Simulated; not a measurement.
# Screened interactions in SrMoO3 (Pm-3m), part 2 of 2

Aim: U, U′ and J for the Mo t2g shell of SrMoO3 (Pm-3m).

Non-magnetic LDA, then constrained RPA, plane waves, PAW.

So far. Step 3 (Constrained RPA: Mo t2g, bands v1 to c2, 4×4×4 mesh …): On the Mo t2g shell, screening brings the on-site interaction from 11.6 eV down to U = 2.99 eV.

**4. Constrained RPA: Mo t2g + anion p, bands v10 to c2, 4×4×4 mesh, medium accuracy**

Level of this step: constrained RPA on LDA, plane waves, PAW.

input.yaml

```yaml
crystal:
  lattice:
    - [0.0, -3.976, 0.0]
    - [0.0, 0.0, 3.976]
    - [-3.976, 0.0, 0.0]
  atoms:
    - { symbol: Sr, position: [0.0, 0.0, 0.0] }
    - { symbol: Mo, position: [0.5, 0.5, 0.5] }
    - { symbol: O, position: [0.5, 0.5, 0.0] }
    - { symbol: O, position: [0.5, 0.0, 0.5] }
    - { symbol: O, position: [0.0, 0.5, 0.5] }
kpoints:
  mp_grid: { grid: [8, 8, 8] }
hamiltonian:
  xc: lda
scf:
  occupations: { method: gaussian, width: 0.08 }
  n_extra_bands: 19
  max_iter: 150
  lower_state_search: "off"
output:
  crpa:
    kmesh: [4, 4, 4]
    target_bands: [v10, c2]
    projections:
      - { species: Mo, l: d, shell: 4, orbitals: [dxz, dyz, dxy] }
      - { species: O, l: p, shell: 2 }
  local_orbitals:
    kmesh: [8, 8, 8]
    orbitals:
      - { species: Mo, l: d, shell: 4, orbitals: [dxz, dyz, dxy] }
      - { species: O, l: p, shell: 2 }
    window: { bands: [v10, c2] }
    seedname: lo
```

Launch:

```console
$ dft run input.yaml --threads 16 --pin off --max-ram 36864MiB --backend cpu --events-out ev --progress --plain --runs-dir out
```

Numbers of over 12 decimals in the logs are rounded to 6 here.

The log of the run:

```text
[...]
Crystal: 5 atoms, lattice volume = 62.855 Å³
Basis set: ecut = 420 eV, 1237 PW (Γ)
Bands: 40, of which v1, the nominal top of the filled ones, is band 21 counted from 1 (20 counted from 0)
Symmetry: 48 space group operations
[...]
k-points: 35 of 512
[...]
SCF iter   1: F=—  HF=-9958.208279 eV  |F-HF|=—  |Δ(HF+E_count)|=         —  Δρ=1.59e-2  dr2=1.37e-1  ethr=1.77e-3  ⟨swp⟩=8.0  Hψ=7281  notcnv=0  defer=258
[...]
SCF iter   6: F=-9958.170798 eV  HF=-9958.170798 eV  |F-HF|=7.89e-8  |Δ(HF+E_count)|=   2.82e-7  Δρ=1.02e-5  dr2=9.97e-8  ethr=2.38e-10  ⟨swp⟩=11.3  Hψ=7318  notcnv=0
SCF 1 converged in 6 iterations: F = -9958.170798 eV  dr2 = 9.97e-8
[...]
cRPA screening: q 1/64
cRPA screening: q 2/64
cRPA screening: q 8/64 (q-point 3)
cRPA screening: q 11/64 (q-point 6)
cRPA screening: q 17/64 (q-point 7)
cRPA screening: q 29/64 (q-point 8)
cRPA screening: q 35/64 (q-point 11)
cRPA screening: q 38/64 (q-point 22)
cRPA screening: q 40/64 (q-point 23)
cRPA screening: q 46/64 (q-point 24)
cRPA screening: q 52/64 (q-point 27)
cRPA screening: q 58/64 (q-point 28)
cRPA screening: q 64/64 (q-point 43)
SCF converged after 6 iterations
Free energy (F): -9958.170798 eV
[...]
Internal energy: -9958.168461 eV  (E = F + TS)
E sigma→0 (E₀):  -9958.169629 eV
Entropy (-TS):   -0.002337 eV (-0.467 meV/atom)
Fermi energy:    13.462629 eV
[...]
--- Band table (eV; the first three rows and the last of 35) ---
  k-point 0: bands = [... 17 lower, 9.5786, 9.5786, 9.5786, 11.4853, 11.4853, 11.4853, 15.2559, 15.2559, ... 15 higher]
  k-point 1: bands = [... 17 lower, 9.0636, 9.4834, 9.4834, 11.5133, 11.9798, 11.9798, 15.2595, 15.6929, ... 15 higher]
  k-point 2: bands = [... 17 lower, 8.5408, 9.3804, 9.3804, 11.5831, 12.9435, 12.9435, 15.2647, 16.2825, ... 15 higher]
  k-point 34: bands = [... 17 lower, 10.0929, 10.0929, 10.0929, 15.2566, 15.2566, 15.2566, 16.8687, 16.8687, ... 15 higher]
[...]
χ-basis size per q: N_G = 208..251
[...]
Each shell's averages of U are screened by what lies outside the whole window alone: parameters of one model of all the shells.
    Site 1, 4D, 3 of 5 d orbitals (Wannier functions 1, 2, 3; wannier90's mr 2, 3, 5):
      screened: U = 4.9656 eV, U' = 4.0823 eV, J = 0.4515 eV
      screened, to within: U = 6.8e-3 eV, U' = 6.8e-3 eV, J = 7.4e-4 eV
      bare: V = 14.3749 eV, V' = 13.2042 eV, J = 0.6071 eV
    Site 2, 2P, 3 of 3 p orbitals (Wannier functions 4, 5, 6; wannier90's mr 1, 2, 3):
      screened: U = 6.0310 eV, U' = 4.6692 eV, J = 0.6247 eV
      screened, to within: U = 1.2e-2 eV, U' = 1.2e-2 eV, J = 9.3e-4 eV
      bare: V = 18.0065 eV, V' = 16.2056 eV, J = 0.8207 eV
    Site 3, 2P, 3 of 3 p orbitals (Wannier functions 7, 8, 9; wannier90's mr 1, 2, 3):
      screened: U = 6.0310 eV, U' = 4.6692 eV, J = 0.6247 eV
      screened, to within: U = 1.2e-2 eV, U' = 1.2e-2 eV, J = 9.3e-4 eV
      bare: V = 18.0065 eV, V' = 16.2056 eV, J = 0.8207 eV
    Site 4, 2P, 3 of 3 p orbitals (Wannier functions 10, 11, 12; wannier90's mr 1, 2, 3):
      screened: U = 6.0310 eV, U' = 4.6692 eV, J = 0.6247 eV
      screened, to within: U = 1.2e-2 eV, U' = 1.2e-2 eV, J = 9.3e-4 eV
      bare: V = 18.0065 eV, V' = 16.2056 eV, J = 0.8207 eV
[...]
```

Run time: 26 s. Hardware: 16 threads of Intel Xeon 6975P-C (Granite Rapids), shared host; peak memory 1.1 GiB; 4.6 min of CPU time.

This step gave:

```yaml
u: 4.966 eV
u_prime_inter_orbital: 4.082 eV
j: 0.4515 eV
bare_v: 14.37 eV
bare_j: 0.6071 eV
stated_bound_on_u: 0.006759 eV
u_over_bare_v: 0.3454
electrons_in_the_window: 20.00
head_of_the_constrained_inverse_dielectric_matrix: 0.2435
least_eigenvalue_of_the_projection_s_overlap: 0.5762
target_functions: 12
bands_in_the_sums: 46
r_m_s_miss_of_the_model_bands: 4.33e-4 eV
width_of_the_target_bands: 10.25 eV
weight_of_the_projected_orbitals_in_the_window: 0.9497
```

On the Mo t2g shell, screening brings the on-site interaction from 14.4 eV down to U = 4.97 eV.

Kanamori averages over each shell's functions. Crpa shells, by row:

```
site  element  shell  orbitals  U (eV)  U' (eV)  J (eV)  bare V (eV)  bare V' (eV)  bare J (eV)  bound on U (eV)
   2       Mo     4D         3   4.966    4.082  0.4515        14.37          13.2       0.6071         0.006759
   3        O     2P         3   6.031    4.669  0.6247        18.01         16.21       0.8207          0.01127
   4        O     2P         3   6.031    4.669  0.6247        18.01         16.21       0.8207          0.01127
   5        O     2P         3   6.031    4.669  0.6247        18.01         16.21       0.8207          0.01127
```

Density-density elements U_iijj, eV. U matrix, by row:

```
orbital  Mo2 dxz  Mo2 dyz  Mo2 dxy  O3 pz  O3 px  O3 py  O4 pz  O4 px  O4 py  O5 pz  O5 px  O5 py
Mo2 dxz    4.966    4.082    4.082  2.034  2.358  1.972  2.358  2.034  1.972  1.778  1.778   2.04
Mo2 dyz    4.082    4.966    4.082  1.778   2.04  1.778  2.358  1.972  2.034  2.034  1.972  2.358
Mo2 dxy    4.082    4.082    4.966  1.972  2.358  2.034   2.04  1.778  1.778  1.972  2.034  2.358
  O3 pz    2.034    1.778    1.972   6.27  4.558  4.892  1.387  1.435  1.338  1.276  1.338  1.321
  O3 px    2.358     2.04    2.358  4.558  5.553  4.558  1.413  1.387  1.321  1.321  1.387  1.413
  O3 py    1.972    1.778    2.034  4.892  4.558   6.27  1.321  1.338  1.276  1.338  1.435  1.387
  O4 pz    2.358    2.358     2.04  1.387  1.413  1.321  5.553  4.558  4.558  1.387  1.321  1.413
  O4 px    2.034    1.972    1.778  1.435  1.387  1.338  4.558   6.27  4.892  1.338  1.276  1.321
  O4 py    1.972    2.034    1.778  1.338  1.321  1.276  4.558  4.892   6.27  1.435  1.338  1.387
  O5 pz    1.778    2.034    1.972  1.276  1.321  1.338  1.387  1.338  1.435   6.27  4.892  4.558
  O5 px    1.778    1.972    2.034  1.338  1.387  1.435  1.321  1.276  1.338  4.892   6.27  4.558
  O5 py     2.04    2.358    2.358  1.321  1.413  1.387  1.413  1.321  1.387  4.558  4.558  5.553
```

Exchange elements U_ijji, eV. J matrix, by row:

```
orbital  Mo2 dxz  Mo2 dyz  Mo2 dxy  O3 pz  O3 px  O3 py  O4 pz  O4 px  O4 py  O5 pz  O5 px  O5 py
Mo2 dxz        -    0.451    0.451  0.055  0.105  0.011  0.105  0.055  0.011  0.009  0.009  0.043
Mo2 dyz    0.451        -    0.451  0.009  0.043  0.009  0.105  0.011  0.055  0.055  0.011  0.105
Mo2 dxy    0.451    0.451        -  0.011  0.105  0.055  0.043  0.009  0.009  0.011  0.055  0.105
  O3 pz    0.055    0.009    0.011      -  0.593  0.689  0.005  0.011  0.003  0.001  0.003  0.001
  O3 px    0.105    0.043    0.105  0.593      -  0.593  0.009  0.005  0.001  0.001  0.005  0.009
  O3 py    0.011    0.009    0.055  0.689  0.593      -  0.001  0.003  0.001  0.003  0.011  0.005
  O4 pz    0.105    0.105    0.043  0.005  0.009  0.001      -  0.593  0.593  0.005  0.001  0.009
  O4 px    0.055    0.011    0.009  0.011  0.005  0.003  0.593      -  0.689  0.003  0.001  0.001
  O4 py    0.011    0.055    0.009  0.003  0.001  0.001  0.593  0.689      -  0.011  0.003  0.005
  O5 pz    0.009    0.055    0.011  0.001  0.001  0.003  0.005  0.003  0.011      -  0.689  0.593
  O5 px    0.009    0.011    0.055  0.003  0.005  0.011  0.001  0.001  0.003  0.689      -  0.593
  O5 py    0.043    0.105    0.105  0.001  0.009  0.005  0.009  0.001  0.005  0.593  0.593      -
```

Projected local orbitals of the target window. Electronic bands along the path, in eV, zero at the Fermi level; # counts the bands kept:

```
    point     #7     #8     #9    #10    #11    #12
        Γ  -3.88  -3.88  -3.88  -1.98  -1.98  -1.98
        X  -5.26  -4.17  -4.17  -1.78   0.71   0.71
        M  -4.91  -4.89  -3.45   0.74   0.74   1.49
        Γ  -3.88  -3.88  -3.88  -1.98  -1.98  -1.98
        R  -3.37  -3.37  -3.37   1.79   1.79   1.79
        X  -5.26  -4.17  -4.17  -1.78   0.71   0.71
jump to R  -3.37  -3.37  -3.37   1.79   1.79   1.79
        M  -4.91  -4.89  -3.45   0.74   0.74   1.49
```

The same for Kohn-Sham, solved directly:

```
point     #7     #8     #9    #10    #11    #12
    Γ  -3.88  -3.88  -3.88  -1.98  -1.98  -1.98
    X  -5.26  -4.17  -4.17  -1.78   0.71   0.71
    M  -4.91  -4.89  -3.45   0.74   0.74   1.49
    Γ  -3.88  -3.88  -3.88  -1.98  -1.98  -1.98
    R  -3.37  -3.37  -3.37   1.79   1.79   1.79
    X  -5.26  -4.17  -4.17  -1.78   0.71   0.71
    R  -3.37  -3.37  -3.37   1.79   1.79   1.79
    M  -4.91  -4.89  -3.45   0.74   0.74   1.49
```

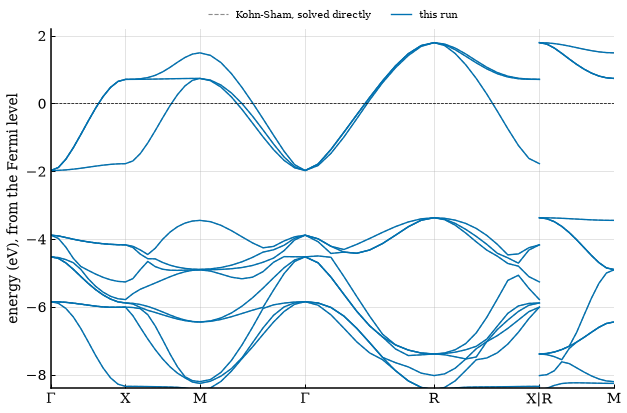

Electronic bands along the path; dashed: Kohn-Sham, solved directly.

Onsite levels, by row:

```
orbital  level less Fermi level (eV)
Mo2 dxz                       -1.615
Mo2 dyz                       -1.615
Mo2 dxy                       -1.615
  O3 pz                       -4.588
  O3 px                       -6.702
  O3 py                       -4.588
  O4 pz                       -6.702
  O4 px                       -4.588
  O4 py                       -4.588
  O5 pz                       -4.588
  O5 px                       -4.588
  O5 py                       -6.702
```

Largest distinct elements between sites. Hoppings, by row:

```
   from       to     cell  distance (Å)   t (eV)
Mo2 dyz    O4 py    0 1 0         1.988   -1.552
  O5 py    O5 py   -1 0 0         3.976   0.8596
  O4 py    O4 py   0 -1 0         3.976  -0.2635
  O5 py    O4 py   -1 0 0         2.811   0.1841
  O5 px    O3 py    0 0 0         2.811  -0.1707
  O4 py    O3 py    0 0 1         2.811  -0.0707
  O3 py    O3 py  -1 -1 0         5.623   0.0606
Mo2 dxy  Mo2 dxy   -1 0 0         3.976  -0.0533
  O4 pz    O3 px   0 -1 0         2.811   0.0519
  O5 py    O5 py   -2 0 0         7.952   0.0518
  O3 py    O3 pz   -1 1 0         5.623   0.0513
  O5 px    O5 px   0 0 -1         3.976   0.0443
```

**5. The windows together**

Times are wall times on 16 threads of Intel Xeon 6975P-C (Granite Rapids), shared host, good to a factor of about two.

```
          target   bands  functions  width (eV)  bare V (eV)  U (eV)  U′ (eV)  J (eV)   U/V   time
          Mo t2g   v1–c2          3        3.77        11.63    2.99     2.38    0.29  0.26  6.5 s
Mo t2g + anion p  v10–c2         12       10.25        14.37    4.97     4.08    0.45  0.35   26 s
```

**6. Beside a published calculation**

Published values for Mo t2g (constrained RPA on LDA, LAPW basis, projected t2g orbitals; Vaugier, Jiang, Biermann, Phys. Rev. B 86, 165105 (2012), Table III, arXiv:1206.3533):

```
quantity  here (eV)  published (eV)  difference (%)
       U       2.99               3              +0
       J       0.29            0.31              −6
  bare V      11.63            11.6              +0
```

**7. What came out**

```
Mo t2g           : U 2.99 eV, U′ 2.38 eV, J 0.29 eV, bare V 11.6 eV
Mo t2g + anion p : U 4.97 eV, U′ 4.08 eV, J 0.45 eV, bare V 14.4 eV
method           : constrained RPA on non-magnetic LDA, 4×4×4 mesh, static; search for lower states off
```

**Reading.** For Mo t2g, screening cuts the on-site interaction from 11.63 eV to 2.99 eV (26 %), while J goes only from 0.41 eV to 0.29 eV: the monopole is screened far more than the multipoles. U − 2J differs from U′ by +0.03 eV, so the Kanamori relation holds well. U is 0.79 times the width of the target bands. With the window Mo t2g + anion p U becomes 4.97 eV and the bare V 14.37 eV, so U/V goes from 0.26 to 0.35. The published U of 3 eV, itself a calculation in another basis and with its own orbitals, lies +0.01 eV from this one. The parent state is non-magnetic and the interaction static (zero frequency); U depends on the window and the orbitals, so it belongs to this model alone. The bands cross the Fermi level under this constraint, which need not be the crystal's state: magnetic order, correlation or a lattice distortion may open a gap. A window that holds the anion p bands defines a model with explicit ligands; its U belongs to that model and is not the U of DFT+U.

[Paths, hosts, dates, memory and timing lines, banners, echoed tables and standing remarks are left out of the program output.]

[Logs are printed without paths, hosts, clocks, repeated set-up lines and the standing remarks that a program may print on its own settings, such as how far it seeks lower states.]

[Runs of the session that timed out or met a known fault of the program may be left out.]

[Hosts, paths, dates, database ids (printed as entryN), source tags and the programs' standing remarks are cut or masked in the printed files.]
